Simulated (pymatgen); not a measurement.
# GaNH₄F₄: X-ray and neutron lines compared

GaNH₄F₄ (space group I4/mcm, No. 140), a = 5.246 Å and c = 12.712 Å (computed by DFT). Both patterns were computed from this one structure by kinematic theory, for Co Kα radiation (1.7903 Å) and neutrons of 1.5402 Å (nuclear scattering alone). The axis d doesn’t depend on the wavelength, so lines of the same planes stand at the same place.

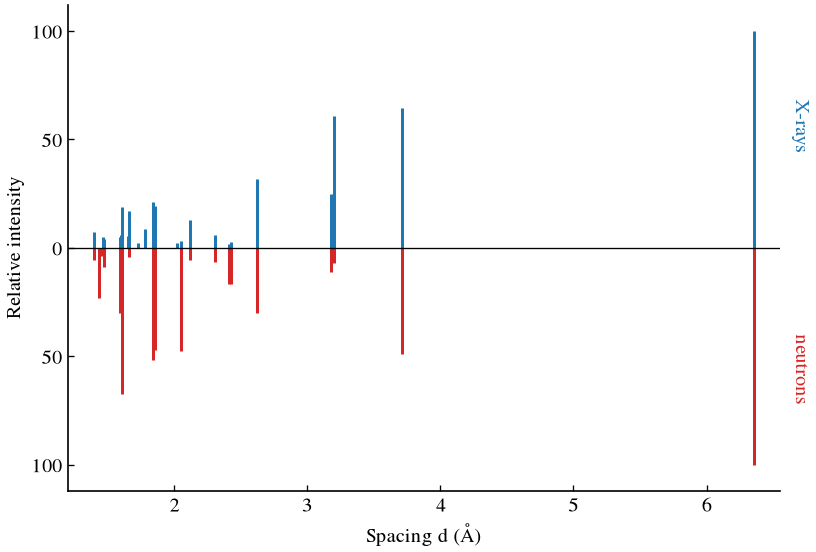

(002), at d = 6.356 Å, is the strongest line with both in the range shown. (312) goes from 19 % with X-rays to 67 % with neutrons. (112) goes from 61 % with X-rays to 7 % with neutrons. X-rays scatter from electrons, so Ga with 31 of them outweighs H with 1, and the atoms' scattering falls off towards small d. Neutrons scatter from nuclei, without such a fall-off, and with scattering lengths that have nothing to do with the number of electrons: 7.3 fm for Ga, 5.7 fm for F, 9.4 fm for N and −3.7 fm for H. The negative sign of H means a phase opposite to that of the other nuclei. The X-ray pattern was computed with B factors of 0.6 to 1.0 Å², the neutron pattern with B factors of 1.0 to 1.9 Å². Both patterns are scaled to their strongest line in the range shown, and some weak lines are left out. The run says nothing on whether this crystal structure is the stable one.

What the underlying runs cost (pymatgen, GaH4NF4), all on 1 thread of Arm Neoverse V2, shared host:

| run | wall time |
| --- | --- |
| X-ray powder pattern | 1.2 s |
| neutron powder pattern | 1.2 s |
